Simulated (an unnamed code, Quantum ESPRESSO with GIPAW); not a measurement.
# Rb2MgF4: which site gives which 19F line?

The values are calculated: DFT, PBEsol, plane-wave PAW (pslibrary 1.0.0 recipes), scalar-relativistic, GIPAW shieldings (Quantum ESPRESSO with GIPAW, a patched development version). Shifts follow from reference lines fitted to measured solids with this functional and these files. 19F: δ = (90.6 − σ) / 1.258, zero at CFCl3, fitted to 14 measured values, from BaF2, BaLiF3, CdF2, InF3, K3YF6, KF, LiF, MgF2 and NaF and others, with a scatter of 7.1 ppm r.m.s. (CaF2, LaF3 and ScF3 fall off this line, as semilocal functionals put their cations' empty d or f shells too low, and are left out), on σ without the shape term. Kinds of site that fitted badly were split off after the misses were seen, so the scatter is that of the points kept. Spans are on the shift scale.

```cif
data_structure
_symmetry_space_group_name_H-M 'P 1'
_symmetry_Int_Tables_number 1
_cell_length_a 7.4562
_cell_length_b 7.4562
_cell_length_c 7.4562
_cell_angle_alpha 148.525
_cell_angle_beta 148.525
_cell_angle_gamma 45.111
_cell_volume 112.65
loop_
_atom_site_label
_atom_site_type_symbol
_atom_site_fract_x
_atom_site_fract_y
_atom_site_fract_z
_atom_site_occupancy
Rb1 Rb 0.35161 0.35161 0.00000 1
Rb2 Rb 0.64839 0.64839 0.00000 1
Mg3 Mg 0.00000 0.00000 0.00000 1
F4 F 0.14578 0.14578 0.00000 1
F5 F 0.85422 0.85422 0.00000 1
F6 F 0.50000 0.00000 0.50000 1
F7 F 0.00000 0.50000 0.50000 1
```

The cell is a computed entry of the Materials Project; it need not be the form that is stable at ambient conditions. The coordinates shown are those after relaxation (atoms relaxed).

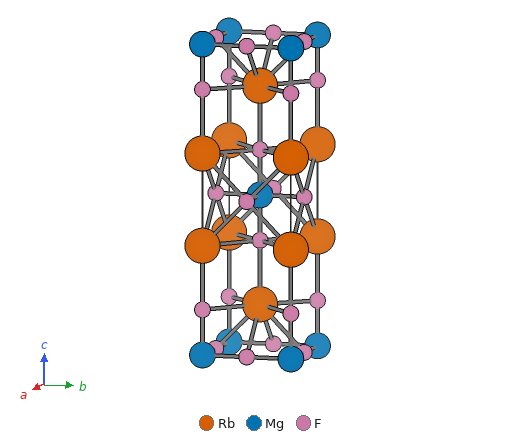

The structure (rubidium orange, magnesium blue, fluorine pink). Some periodic images of atoms are drawn too.

The F sites:

```
site  atom no.  atoms in cell  site symmetry     surroundings     bonds (Å)
F(1)         4              2            4mm   bound to MgRb5  2.01 to 2.86
F(2)         6              2            mmm  bound to Mg2Rb4  2.02 to 2.88
```

The lines to be assigned:

| line | δ_iso (ppm) | relative area | span (ppm) | skew |
| --- | --- | --- | --- | --- |
| A | -142.1 | 1 | 9.7 | -1.00 |
| B | -170.2 | 1 | 13.1 | -0.84 |

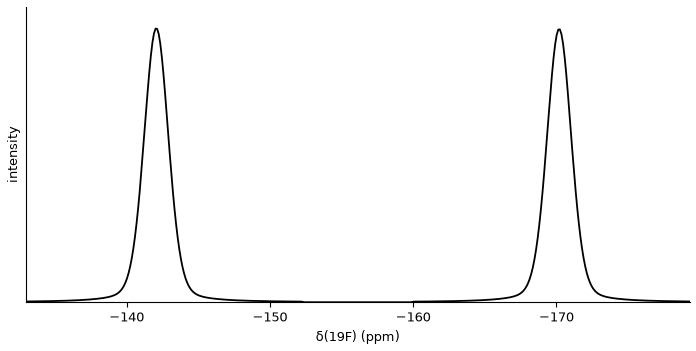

Simulated spectrum: 19F MAS at 30 kHz, 18.8 T (753.5 MHz), lines broadened by 2 ppm; rigid lattice, with dipolar and J couplings left out. Lines over 1.5 % of the strongest (ppm: area): -142.1: 1.00, -170.2: 1.00.

**Question.** Which site gives which line?

By the calculation: A is F(1) (bound to MgRb5); B is F(2) (bound to Mg2Rb4). F(1) lies on an axis of order three or more, which demands an axial or isotropic tensor.

Wall times in the study that this comes from, which may hold more runs than are used here (PBEsol, Rb2MgF4, 7 atoms, k-mesh 5×5×5, cutoff 65 Ry), all on 4 MPI ranks of Arm Neoverse V1, shared host:

| program | run | wall time |
| --- | --- | --- |
| Quantum ESPRESSO's pw.x | SCF | 92 s |
| Quantum ESPRESSO's gipaw.x | NMR shieldings | 24 min |

Each time is that of one step. Some steps read the files of earlier runs, which need not all be listed here.

[Banner, clock, file and message-heading lines were taken out of the pw.x and gipaw.x logs.]

[Logs are printed without paths, hosts, clocks, repeated set-up lines and the standing remarks that a program may print on its own settings, such as how far it seeks lower states.]

[Hosts, paths, dates, database ids (printed as entryN), source tags and the programs' standing remarks are cut or masked in the printed files.]

[This study's Quantum ESPRESSO runs used a patched development version (8.0dev).]
